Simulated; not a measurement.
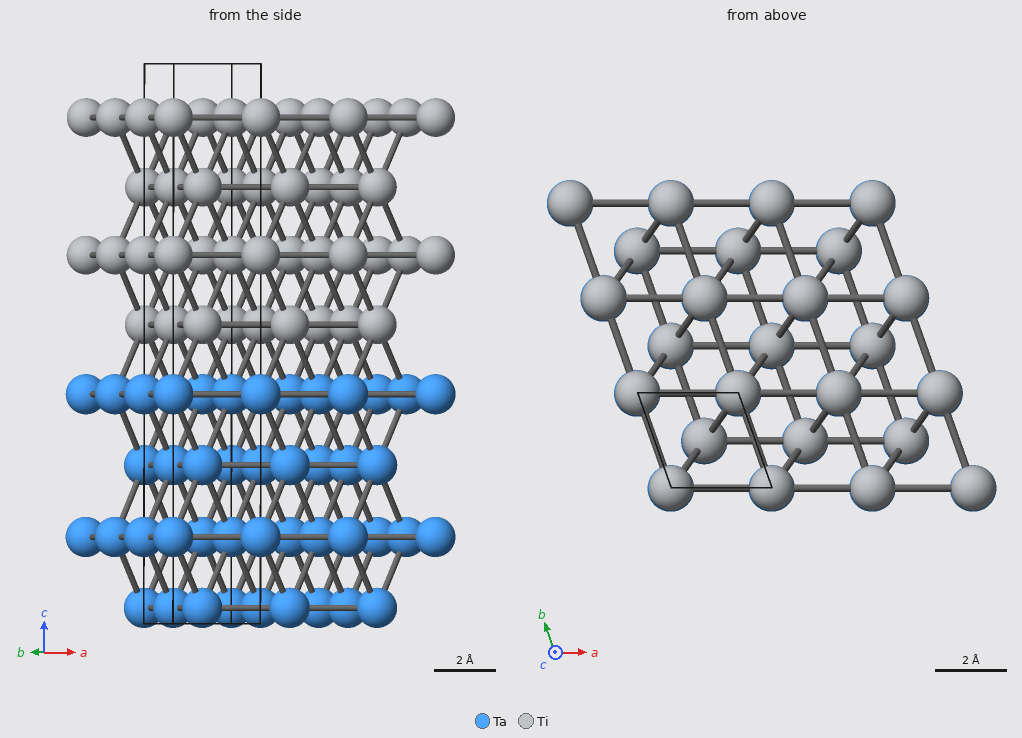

A ball-and-stick picture of a periodic stack of two materials, seen from the side and from above; the box is the simulation cell in a reduced setting, and 3×3 cells are drawn in the plane (a layer on the cell's face shows at both ends).

**Name the layers and the planes on which they meet.**

Ta (1 1 0) (Im-3m, 4 atoms) and Ti (1 1 0) (Im-3m, 4 atoms).

**Give the in-plane cell and the period of the stack.**

The in-plane vectors are 2.87 and 2.87 Å long, those of Ta, to which Ti is strained; the stack repeats after 18.4 Å.

The atoms and the stacking vector were relaxed with the program, DFT PBE, scalar-relativistic, plane waves, PAW, the in-plane cell held. The two parents, named as they started, are listed structures, not always the stable forms, and thin layers can change their stacking on relaxation.

Run time: the PBE cell relaxation behind this (8 atoms in its input) took 4.2 min (wall time) on one thread of Arm Neoverse V1, with a peak memory of 0.83 GiB. The host was shared, so the time is rough. The program was a development build.
